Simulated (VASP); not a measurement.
# Electron bands of LaS

LaS (space group Fm3̄m, No. 225), a = 5.854 Å. The plot shows bands computed with LDA and spin–orbit coupling in VASP (10 × 10 × 10 k-points). Zero is the Fermi level.

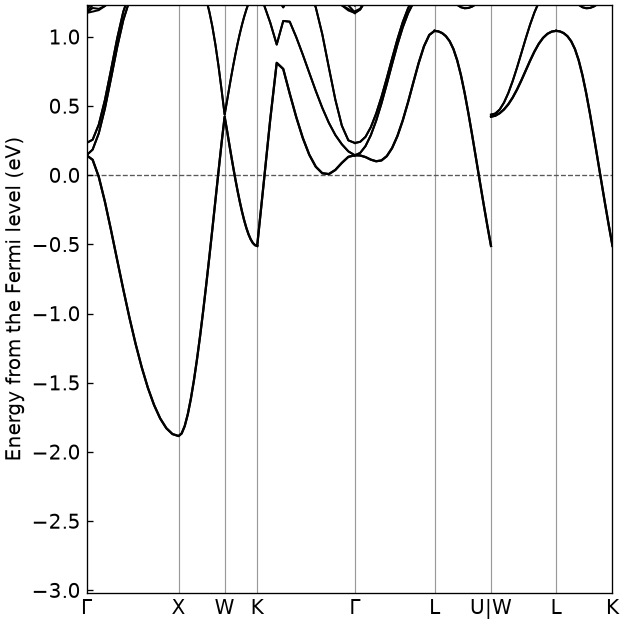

There is no gap: one band passes through the Fermi level on the path, each holding both spins. It runs from −1.89 eV at X to 1.04 eV at L.

Run time: 4.9 min on 2 MPI ranks of Intel Xeon Platinum 8375C at 2.90GHz (Ice Lake), shared host (VASP, SCF and bands, LDA, spin-orbit, LaS, 2 atoms, k-mesh 10×10×10, cutoff 400 eV).
